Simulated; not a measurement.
# Al₃Pt₂: a line through an energy map, part 2 of 2

One line of a two-coordinate grid on Al3Pt2 (P-3m1, No. 164; 5 atoms in the cell): strain +e along z and -e/2 along x and y is varied, at amplitude of mode 14 (319 cm⁻¹) = −0.105 Å.

DFT PBE, scalar-relativistic, plane waves, PAW. Earlier steps stand in the parts before.

### 9 Point (−0.105 Å, 4.67 %)

Input file input.yaml:

```yaml
crystal:
  lattice:
    - [4.1427092529, 0.0, 0.0]
    - [-2.0713546264, 3.5876914535, 0.0]
    - [0.0, 0.0, 5.4758751828]
  atoms:
    - { symbol: Al, position: [-0.0142644541, -0.0285289082, 0.0] }
    - { symbol: Al, position: [0.3355521787, 0.6711043574, 0.6469027883] }
    - { symbol: Al, position: [0.668885512, 0.3377710241, 0.3530972117] }
    - { symbol: Pt, position: [0.3340128898, 0.6680257796, 0.1668829328] }
    - { symbol: Pt, position: [0.6673462231, 0.3346924463, 0.8331170672] }
basis:
  ecutwfc: 420
kpoints:
  mp_grid: { grid: [12, 12, 8] }
hamiltonian:
  xc: pbe
  pseudopotentials: { kind: paw }
scf:
  occupations: { method: gaussian, width: 0.15 }
output:
  forces: true
  stress: true
  eigenvalues: true
```

Run with:

```bash
$ dft run input.yaml --threads 4 --pin off --max-ram 8192MiB --backend cpu --events-out ev --progress --plain --runs-dir out
```

What it wrote (excerpt; [...] marks lines left out):

```text
Warning: RAYON_NUM_THREADS=4 ignored (pool sized by the plan → 4); use --threads N
[...]
Pseudopotentials: kind: paw
Pseudopotential: Al, paw, valence charge 3, recommended cutoff 420 eV (normal), Al.paw
Pseudopotential: Pt, paw, valence charge 18, recommended cutoff 420 eV (normal), Pt.paw
Functional definition: PBE
[...]
Crystal: 5 atoms, lattice volume = 81.387 Å³
Basis set: ecut = 420 eV, 1579 PW (Γ), exchange–correlation on 60×60×80 points (8 copies of the dense FFT grid, shifted against one another)
Bands: 28, of which v1, the nominal top of the filled ones, is band 23 counted from 1 (22 counted from 0)
Symmetry: 2 space group operations
Space group: Cm (ITA 8), of the structure as read, at distance tolerance 4.3e-5 Å
k-points: 320 of 1152 (time reversal used)
[...]
SCF iter   1: F=—  HF=-26663.264962 eV  |F-HF|=—  |Δ(HF+E_count)|=         —  Δρ=3.39e-3  dr2=1.44e-2  ethr=1.77e-3  ⟨swp⟩=6.1  Hψ=39925  notcnv=0
[...]
SCF iter   6: F=-26663.263972 eV  HF=-26663.263972 eV  |F-HF|=1.69e-8  |Δ(HF+E_count)|=   1.22e-7  Δρ=5.32e-6  dr2=2.68e-8  ethr=2.22e-10  ⟨swp⟩=8.9  Hψ=42376  notcnv=0
[...]
SCF converged after 6 iterations
Free energy (F): -26663.263972 eV
[...]
E sigma→0 (E₀):  -26663.258108 eV
Entropy (-TS):   -0.011729 eV (-2.346 meV/atom)
Fermi energy:    13.502370 eV
[...]
--- Forces (eV/Å), atoms counted from 1 ---
  atom   1  Al     0.00000000     1.20897996     0.00868077
  atom   2  Al    -0.00000000    -0.16551232    -0.23760418
  atom   3  Al    -0.00000000    -0.17172574     0.23884897
  atom   4  Pt    -0.00000000    -0.35633124     0.48131092
  atom   5  Pt    -0.00000000    -0.51538442    -0.49124113
[...]
--- Stress (GPa, compression-positive) ---
        4.658527       0.000000       0.000000
        0.000000       5.040732       0.254896
        0.000000       0.254897      -6.842117
  P = ⅓ Tr σ = 0.9524 GPa (9.524 kbar)
--- Band table (eV; the first three rows and the last of 320) ---
[... band rows left out ...]
[...]
```

Wall time 23 s (4 threads of Arm Neoverse N1, shared host); peak memory 0.76 GiB.

Energy on the map's scale: 0.205 eV.

### 10 Changed: mp_grid.shift [0.5, 0.5, 0.5]

Edit input.yaml of step 9 so:

```diff
@@ -14,3 +14,3 @@
 kpoints:
-  mp_grid: { grid: [12, 12, 8] }
+  mp_grid: { grid: [12, 12, 8], shift: [0.5, 0.5, 0.5] }
 hamiltonian:
@@ -22,3 +22,3 @@
   forces: true
+  eigenvalues: true
   stress: true
-  eigenvalues: true
```

Run with:

```bash
$ dft run input.yaml --threads 4 --pin off --max-ram 8192MiB --backend cpu --events-out ev --progress --plain --runs-dir out
```

What it wrote (excerpt; [...] marks lines left out):

```text
Warning: crystal.symmetry: narrowed to the stabiliser of the k-point mesh — unitary ops 2 → 1; excluded 1 operation that carries a point of the 12×12×8 mesh (shift [0.5, 0.5, 0.5]) off the mesh (the run samples exactly the mesh kpoints.mp_grid names, as under crystal.symmetry.detect: [...]
Warning: RAYON_NUM_THREADS=4 ignored (pool sized by the plan → 4); use --threads N
[...]
Pseudopotentials: kind: paw
Pseudopotential: Al, paw, valence charge 3, recommended cutoff 420 eV (normal), Al.paw
Pseudopotential: Pt, paw, valence charge 18, recommended cutoff 420 eV (normal), Pt.paw
Functional definition: PBE
[...]
Crystal: 5 atoms, lattice volume = 81.387 Å³
Basis set: ecut = 420 eV, 1579 PW (Γ), exchange–correlation on 60×60×80 points (8 copies of the dense FFT grid, shifted against one another)
Bands: 28, of which v1, the nominal top of the filled ones, is band 23 counted from 1 (22 counted from 0)
Symmetry: 1 space group operations
k-points: 576 of 1152 (time reversal used)
[...]
SCF iter   1: F=—  HF=-26663.265813 eV  |F-HF|=—  |Δ(HF+E_count)|=         —  Δρ=3.44e-3  dr2=1.51e-2  ethr=1.77e-3  ⟨swp⟩=6.1  Hψ=72115  notcnv=0
[...]
SCF iter   6: F=-26663.264702 eV  HF=-26663.264702 eV  |F-HF|=1.67e-8  |Δ(HF+E_count)|=   1.16e-7  Δρ=5.50e-6  dr2=2.87e-8  ethr=2.22e-10  ⟨swp⟩=9.0  Hψ=77854  notcnv=0
[...]
SCF converged after 6 iterations
Free energy (F): -26663.264702 eV
[...]
E sigma→0 (E₀):  -26663.259659 eV
Entropy (-TS):   -0.010086 eV (-2.017 meV/atom)
Fermi energy:    13.465512 eV
[...]
--- Forces (eV/Å), atoms counted from 1 ---
  atom   1  Al     0.00129770     1.21056097     0.00797755
  atom   2  Al     0.00254318    -0.16880804    -0.23124877
  atom   3  Al    -0.00353937    -0.17166008     0.23367047
  atom   4  Pt    -0.00355292    -0.35300826     0.46853765
  atom   5  Pt     0.00325125    -0.51705739    -0.47893091
[...]
--- Stress (GPa, compression-positive) ---
        4.705851      -0.036777       0.021671
       -0.036777       5.042810       0.243510
        0.021671       0.243511      -6.895072
  P = ⅓ Tr σ = 0.9512 GPa (9.512 kbar)
--- Band table (eV; the first three rows and the last of 576) ---
[... band rows left out ...]
[...]
```

Run time: 43 s. Hardware: 4 threads of Arm Neoverse N1, shared host; peak memory 1.1 GiB.

| run | ending | energy change | pressure (GPa) | gap (eV) | force (eV/Å) | cycles | time |
| --- | --- | --- | --- | --- | --- | --- | --- |
| step 9 | converged | 0 | 1.0 | 0.00 | 1.21 | 6 | 23 s |
| variant | converged | -0.1 meV/atom | 1.0 | 0.00 | 1.21 | 6 | 43 s |

Changing the k-point mesh hardly moves the energy: -0.1 meV/atom. Cost: 43 s against 23 s.

### 11 Grid point (−0.105 Å, 7.00 %)

Edit input.yaml of step 9 so:

```diff
@@ -2,5 +2,5 @@
   lattice:
-    - [4.1427092529, 0.0, 0.0]
-    - [-2.0713546264, 3.5876914535, 0.0]
-    - [0.0, 0.0, 5.4758751828]
+    - [4.0932928163, 0.0, 0.0]
+    - [-2.0466464081, 3.544895564, 0.0]
+    - [0.0, 0.0, 5.5977705604]
   atoms:
```

Run with:

```bash
$ dft run input.yaml --threads 4 --pin off --max-ram 8192MiB --backend cpu --events-out ev --progress --plain --runs-dir out
```

What it wrote (excerpt; [...] marks lines left out):

```text
[...]
SCF converged after 6 iterations
Free energy (F): -26663.100895 eV
[...]
E sigma→0 (E₀):  -26663.095098 eV
Entropy (-TS):   -0.011593 eV (-2.319 meV/atom)
Fermi energy:    13.592651 eV
[...]
--- Forces (eV/Å), atoms counted from 1 ---
  atom   1  Al     0.00000000     1.27424154     0.00941616
  atom   2  Al    -0.00000000    -0.16676514    -0.30903770
  atom   3  Al    -0.00000000    -0.17165390     0.31014061
  atom   4  Pt    -0.00000000    -0.38489913     0.63992909
  atom   5  Pt    -0.00000000    -0.55090228    -0.65045656
[...]
--- Stress (GPa, compression-positive) ---
        7.125511       0.000000       0.000000
        0.000000       7.500455       0.279095
        0.000000       0.279096      -8.941826
  P = ⅓ Tr σ = 1.8947 GPa (18.947 kbar)
--- Band table (eV; the first three rows and the last of 320) ---
  k-point 0: bands = ["-85.5944", "-85.5896", "-39.8702", "-39.8650", "-39.8486", "-39.7999", "-39.7972", "-39.7924", "2.5735", "6.2589", "7.3935", "7.7186", "7.7553", "8.4355", "8.4478", "9.4085", "9.4188", "10.5290", "10.7195", "10.7247", "11.0747", "15.4361", "15.4444", "16.9602", [...]
[...]
```

Wall time 24 s (4 threads of Arm Neoverse N1, shared host); peak memory 0.76 GiB.

Energy on the map's scale: 0.368 eV.

### 12 The line in numbers

This closing draws on all 2 parts.

| strain +e along z and -e/2 along x and y (%) | step | energy (eV) | slope (eV per %) | pressure (GPa) | largest force on an atom (eV/Å) |
| --- | --- | --- | --- | --- | --- |
| −7.00 | 3 | 0.517 | −0.14 | 4.09 | 1.03 |
| −4.67 | 4 | 0.249 | −0.09 | 2.17 | 0.94 |
| −2.33 | 5 | 0.103 | −0.04 | 0.98 | 1.01 |
| 0.00 | 7 | 0.060 | 0.00 | 0.44 | 1.08 |
| 2.33 | 8 | 0.099 | 0.03 | 0.45 | 1.14 |
| 4.67 | 9 | 0.205 | 0.06 | 0.95 | 1.21 |
| 7.00 | 11 | 0.368 | 0.08 | 1.90 | 1.27 |

Energies count from the relaxed high-symmetry cell. Slopes come from the forces (and the stress, where the cell changes), not from differences of energies.

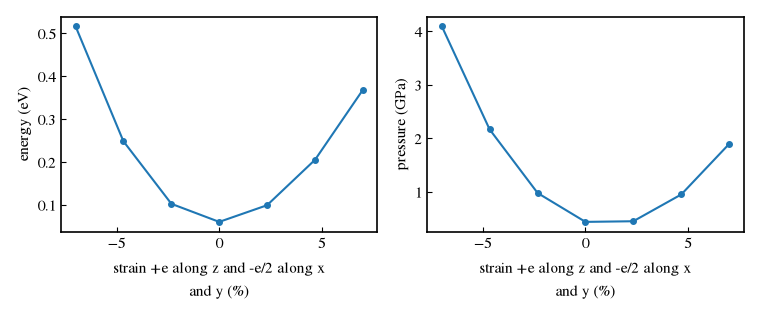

Energy and pressure along the line.

| run | outcome |
| --- | --- |
| step 6, run with occupations.method cold, occupations.width 0.025, n_extra_bands 2, ecutwfc left out (against step 5) | +0.1 meV/atom |
| step 10, run with mp_grid.shift [0.5, 0.5, 0.5] (against step 9) | -0.1 meV/atom |

**Reading.** The lowest point of the line is at 0.00 %, 0.060 eV from the zero. A fit to energies and slopes at the lowest point and its two neighbours puts the minimum at −0.070 %, with a curvature of about 0.015 eV per %². The well is lopsided: two grid steps out, the energy rises by 0.188 eV towards smaller values and 0.145 eV towards larger ones. The highest point computed, at −7.00 %, lies 0.456 eV above the lowest. This is one cut through a surface in two coordinates; the map's lowest point lies off it. The runs treat Pt without spin-orbit coupling.
